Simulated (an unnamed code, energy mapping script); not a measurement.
# EuFe2P2: J from the energies of magnetic orders, part 3 of 3

How strongly do the moments of EuFe2P2 couple under PBE+U (1.5 eV)? The plan is to run several orders and fit a Heisenberg model.

PBE with U = 1.5 eV on Eu f, ortho-atomic projectors; plane waves, U on orthogonalised atomic orbitals unless named otherwise, collinear spin, no spin–orbit coupling.

So far. Step 8 (Run 5 (parallel; cell C, 10 atoms)): The run ends ferromagnetic. For each magnetic atom its energy differs from the parallel run of the first cell by 1.52 meV, an error that one common reference would have brought in. Step 9 (Order 6: compensated +−, cell C of 10 atoms): The run ends antiferromagnetic, 9.89 meV a magnetic atom above the parallel order of its cell (energies taken at zero occupation width, not the printed F).

### 10. Run 7 (parallel; cell D, 15 atoms)

The parallel order again, as the reference for this cell.

input.yaml

```yaml
crystal:
  lattice:
    - [3.775972326, -3.775972326, 0.0]
    - [1.887986163, -1.887986163, -5.401146499]
    - [7.551944652, 3.775972326, 0.0]
  atoms:
    - { symbol: Eu, position: [0.0, 0.0, 0.0], spin: 7.0 }
    - { symbol: Eu, position: [0.333333333, 0.0, 0.333333333], spin: 7.0 }
    - { symbol: Eu, position: [0.666666667, 0.0, 0.666666667], spin: 7.0 }
    - { symbol: Fe, position: [0.916666667, 0.5, 0.166666667] }
    - { symbol: Fe, position: [0.25, 0.5, 0.5] }
    - { symbol: Fe, position: [0.583333333, 0.5, 0.833333333] }
    - { symbol: Fe, position: [0.416666667, 0.5, 0.166666667] }
    - { symbol: Fe, position: [0.75, 0.5, 0.5] }
    - { symbol: Fe, position: [0.083333333, 0.5, 0.833333333] }
    - { symbol: P, position: [0.65069117, 0.69861766, 0.0] }
    - { symbol: P, position: [0.984024503, 0.69861766, 0.333333333] }
    - { symbol: P, position: [0.317357837, 0.69861766, 0.666666667] }
    - { symbol: P, position: [0.34930883, 0.30138234, 0.0] }
    - { symbol: P, position: [0.682642163, 0.30138234, 0.333333333] }
    - { symbol: P, position: [0.015975497, 0.30138234, 0.666666667] }
magnetization:
  spin_polarized: true
kpoints:
  mp_grid: { grid: [7, 7, 7] }
hamiltonian:
  xc: pbe
  hubbard:
    sites:
      - { species: Eu, l: f, u_eff: 1.5 }
      - { site: 0, l: f, u_eff: 1.5, starting_ns: [{ spin: up, occupation_matrix: eu1_major }, { spin: down, occupation_matrix: eu1_minor }] }
      - { site: 1, l: f, u_eff: 1.5, starting_ns: [{ spin: up, occupation_matrix: eu1_major }, { spin: down, occupation_matrix: eu1_minor }] }
      - { site: 2, l: f, u_eff: 1.5, starting_ns: [{ spin: up, occupation_matrix: eu1_major }, { spin: down, occupation_matrix: eu1_minor }] }
    projectors: ortho-atomic
    occupation_matrices:
      eu1_major:
        matrix:
          - [0.983, 0.0, 0.0, 0.0, 0.0, 0.0, 0.0]
          - [0.0, 0.964, 0.0, 0.0, 0.0, -0.01, 0.0]
          - [0.0, 0.0, 0.964, 0.0, 0.0, 0.0, 0.01]
          - [0.0, 0.0, 0.0, 0.954, 0.0, 0.0, 0.0]
          - [0.0, 0.0, 0.0, 0.0, 0.939, 0.0, 0.0]
          - [0.0, -0.01, 0.0, 0.0, 0.0, 0.976, 0.0]
          - [0.0, 0.0, 0.01, 0.0, 0.0, 0.0, 0.976]
      eu1_minor:
        matrix:
          - [0.004, 0.0, 0.0, 0.0, 0.0, 0.0, 0.0]
          - [0.0, 0.004, 0.0, 0.0, 0.0, 0.001, 0.0]
          - [0.0, 0.0, 0.004, 0.0, 0.0, 0.0, -0.001]
          - [0.0, 0.0, 0.0, 0.004, 0.0, 0.0, 0.0]
          - [0.0, 0.0, 0.0, 0.0, 0.006, 0.0, 0.0]
          - [0.0, 0.001, 0.0, 0.0, 0.0, 0.003, 0.0]
          - [0.0, 0.0, -0.001, 0.0, 0.0, 0.0, 0.003]
scf:
  occupations: { method: fermi_dirac, width: 0.1 }
output:
  eigenvalues: true
```

Started as:

```sh
> dft run input.yaml --threads 4 --pin off --max-ram 8192MiB --backend cpu --events-out ev --progress --plain --runs-dir out
```

Numbers of over 12 decimals in the logs are rounded to 6 here.

What it wrote:

```text
[...]
Crystal: 15 atoms, lattice volume = 231.028 Å³
Basis set: ecut = 420 eV, 4449 PW (Γ)
Bands: 119, of which v1, the nominal top of the filled ones, is band 89 counted from 1 (88 counted from 0)
Symmetry: 24 space group operations
[...]
k-points: 64 of 343
[...]
Starting moments: Σ|m| = 21 μB on 3 of 15 sites
[...]
k-point 1 ↑: bands = [... 85 lower, 14.1768, 14.1967, 14.2037, 14.2073, 14.2116, 14.2375, 14.2510, 14.2747, ... 26 higher]
  k-point 2 ↑: bands = [... 85 lower, 14.1851, 14.1907, 14.1968, 14.2121, 14.2197, 14.2213, 14.2836, 14.2927, ... 26 higher]
  k-point 63 ↓: bands = [... 85 lower, 16.6872, 16.8698, 16.8698, 17.0937, 17.0937, 17.3465, 17.3465, 18.8581, ... 26 higher]
Occupation matrices written to <dir>
[key lines of the parts left out:]
SCF converged after 19 iterations
Magnetization: 20.4990 μB (98.7495 up, 78.2505 down)
Free energy (F): -57729.810913 eV
Fermi energy:    14.768068 eV
```

Elapsed: 95 s, on 4 threads of Arm Neoverse V2, shared host; peak memory 3.1 GiB; 6.1 min of CPU time.

The run ends ferromagnetic. For each magnetic atom its energy differs from the parallel run of the first cell by 0.39 meV, an error that one common reference would have brought in.

### 11. Run 8 (uncompensated ++−; cell D, 15 atoms)

This order reverses 2.67 of the 4 neighbours at 3.78 Å, 1.33 of the 4 neighbours at 5.34 Å and 2.67 of the 8 neighbours at 6.03 Å, counted for an average magnetic atom.

input.yaml, as its differences from that of step 10:

```diff
@@ -8,3 +8,3 @@
     - { symbol: Eu, position: [0.333333333, 0.0, 0.333333333], spin: 7.0 }
-    - { symbol: Eu, position: [0.666666667, 0.0, 0.666666667], spin: 7.0 }
+    - { symbol: Eu, position: [0.666666667, 0.0, 0.666666667], spin: -7.0 }
     - { symbol: Fe, position: [0.916666667, 0.5, 0.166666667] }
@@ -32,3 +32,3 @@
       - { site: 1, l: f, u_eff: 1.5, starting_ns: [{ spin: up, occupation_matrix: eu1_major }, { spin: down, occupation_matrix: eu1_minor }] }
-      - { site: 2, l: f, u_eff: 1.5, starting_ns: [{ spin: up, occupation_matrix: eu1_major }, { spin: down, occupation_matrix: eu1_minor }] }
+      - { site: 2, l: f, u_eff: 1.5, starting_ns: [{ spin: up, occupation_matrix: eu1_minor }, { spin: down, occupation_matrix: eu1_major }] }
     projectors: ortho-atomic
```

What it wrote:

```text
[...]
Crystal: 15 atoms, lattice volume = 231.028 Å³
Basis set: ecut = 420 eV, 4449 PW (Γ)
Bands: 119, of which v1, the nominal top of the filled ones, is band 89 counted from 1 (88 counted from 0)
Symmetry: 8 space group operations
[...]
k-points: 64 of 343
[...]
Starting moments: Σ|m| = 21 μB on 3 of 15 sites
[...]
k-point 1 ↑: bands = [... 85 lower, 14.2316, 14.2816, 14.2894, 14.3427, 14.4026, 14.4996, 14.5390, 14.6683, ... 26 higher]
  k-point 2 ↑: bands = [... 85 lower, 14.2674, 14.2701, 14.3059, 14.3222, 14.3910, 14.3974, 14.4936, 14.5015, ... 26 higher]
  k-point 63 ↓: bands = [... 85 lower, 15.0256, 15.5031, 15.5910, 15.6555, 15.8782, 16.0142, 16.0175, 16.7328, ... 26 higher]
Occupation matrices written to <dir>
[key lines of the parts left out:]
SCF converged after 25 iterations
Magnetization: 6.8270 μB (91.9135 up, 85.0865 down)
Free energy (F): -57729.768074 eV
Fermi energy:    14.777401 eV
```

Elapsed: 2 min, on 4 threads; peak memory 3.1 GiB; 8 min of CPU time.

The run ends ferrimagnetic, 15.16 meV a magnetic atom above the parallel order of its cell (energies taken at zero occupation width, not the printed F).

### 12. Mapping onto a Heisenberg model

Each energy difference is a sum of couplings weighted by the pairs that the order reverses. A few near shells are fitted to the differences by least squares. Energies are those extrapolated to zero occupation width, not the free energies F.

The orders side by side; each is measured from the parallel order in the same cell and on the same mesh:

| order | atoms | energy (meV a magnetic atom) | moments (μB) | moments kept as typed | opposed neighbours at 3.78, 5.34, 6.03 Å |
| --- | --- | --- | --- | --- | --- |
| parallel in cell A | 10 | 0.00 | 6.74 | yes | 0, 0, 0 |
| compensated +− in cell A | 10 | 17.88 | 6.72 | yes | 2, 4, 4 |
| parallel in cell B | 10 | 0.00 | 6.74 | yes | 0, 0, 0 |
| compensated +− in cell B | 10 | 17.45 | 6.71 | yes | 4, 0, 4 |
| parallel in cell C | 10 | 0.00 | 6.74 | yes | 0, 0, 0 |
| compensated +− in cell C | 10 | 9.89 | 6.72 | yes | 0, 0, 8 |
| parallel in cell D | 15 | 0.00 | 6.74 | yes | 0, 0, 0 |
| uncompensated ++− in cell D | 15 | 15.16 | 6.71 to 6.72 | yes | 2.67, 1.33, 2.67 |

Fitted to E = −Σ J e·e over ordered pairs of unit vectors (J > 0 favours parallel moments):

| pair | distance (Å) | neighbours | J (meV) |
| --- | --- | --- | --- |
| Eu–Eu | 3.78 | 4 | 1.63 |
| Eu–Eu | 5.34 | 4 | 0.848 |
| Eu–Eu | 6.03 | 8 | 0.613 |

Adding the shell at 7.55 Å gives 1.6, 0.84, 0.62 and 0.24 meV and a mean-field temperature of 120 K, an exact solve that tests nothing.

In mean field these couplings order at 115 K, at q = 0 (the pattern repeats with the chemical cell).

### 13. Ordering temperature by Monte Carlo

Mean field ignores fluctuations and overstates the ordering temperature, so the model is also sampled. The heat capacity peaks where order sets in.

Classical unit spins with these couplings on 10×10×10 copies of a cell that holds the lowest order (1000 spins), heat-bath sweeps, cooled from random directions, 964 sweeps to settle and 2893 measured at each temperature, averaged over 4 runs.

| T (K) | order along the lowest pattern | net moment | heat capacity (k_B a spin) |
| --- | --- | --- | --- |
| 13.7 | 0.95 | 0.95 | 1.02 |
| 23.5 | 0.91 | 0.91 | 1.09 |
| 38.2 | 0.85 | 0.85 | 1.19 |
| 47.9 | 0.80 | 0.80 | 1.30 |
| 57.7 | 0.74 | 0.74 | 1.37 |
| 72.3 | 0.63 | 0.63 | 1.73 |
| 82.1 | 0.52 | 0.52 | 1.97 |
| 87.0 | 0.44 | 0.44 | 2.25 |
| 91.8 | 0.33 | 0.33 | 2.40 |
| 102 | 0.14 | 0.14 | 0.84 |
| 116 | 0.08 | 0.08 | 0.35 |
| 126 | 0.07 | 0.07 | 0.27 |

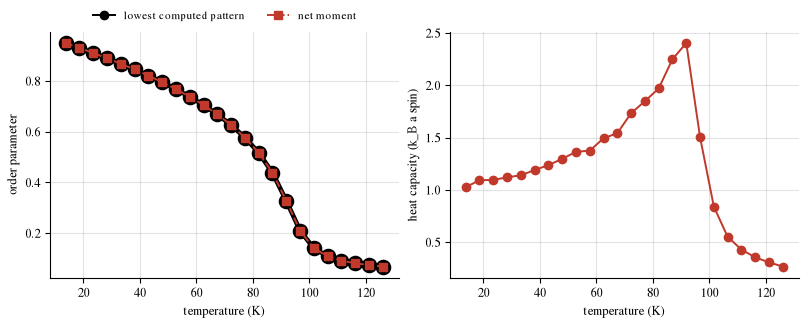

Order parameter and heat capacity against temperature.

The smoothed heat capacity peaks at 88.1 K.

### 14. Results

| Property | Result |
| --- | --- |
| lowest order tried | parallel |
| largest fitted value, Eu–Eu at 3.78 Å | 1.63 meV |
| ordering temperature, mean field | 115 K |
| heat-capacity peak, Monte Carlo | 88.1 K |

What this shows: Of the orders tried, EuFe2P2 prefers parallel moments under PBE+U (1.5 eV), and the heat capacity of the fitted model peaks near 88 K (Monte Carlo, classical spins). The largest fitted coupling is the Eu–Eu pair at 3.78 Å, ferromagnetic at 1.6 meV. The orders also reverse pairs at 7.55 Å, which are not fitted, so the fitted values hold their part too. With 4 differences for 3 couplings the fit misses by 0.95 meV at most, which is not small: farther shells, terms beyond the Heisenberg form or the mesh can cause that. In the fitted orders moments change by up to 0.52 % against the parallel run of the same cell, so their size stays put. Every order is gapless on its mesh at this level. In a metal exchange reaches farther, and a short model of fixed moments is less apt. Monte Carlo puts the peak at 0.77 of the mean-field temperature, since mean field leaves out fluctuations. In tests on simple cubic and body-centred models such peaks lay 5 to 6 % under the bulk value.

Comparison with the measured values:

| quantity | measured | PBE+U (1.5 eV), Monte Carlo |
| --- | --- | --- |
| ordering temperature (spin model) (K) | 29 | 88.1 (+203.8 %) |

Measured values from arxiv:1005.0516 (2010).

How well it matches: The ordering temperature is off by +203.8 %: a clear miss. No cell relaxation is part of this session.

[Logs and program files are shortened in this print: banners, set-up blocks, solver, clock and traceback lines can be left out without a mark of their own.]

[Logs are printed without paths, hosts, clocks, repeated set-up lines and the standing remarks that a program may print on its own settings, such as how far it seeks lower states.]

[Hosts, paths, dates, database ids (printed as entryN), source tags and the programs' standing remarks are cut or masked in the printed files.]

[Where a cell is said to come from a database of computed structures, the database is the Materials Project.]
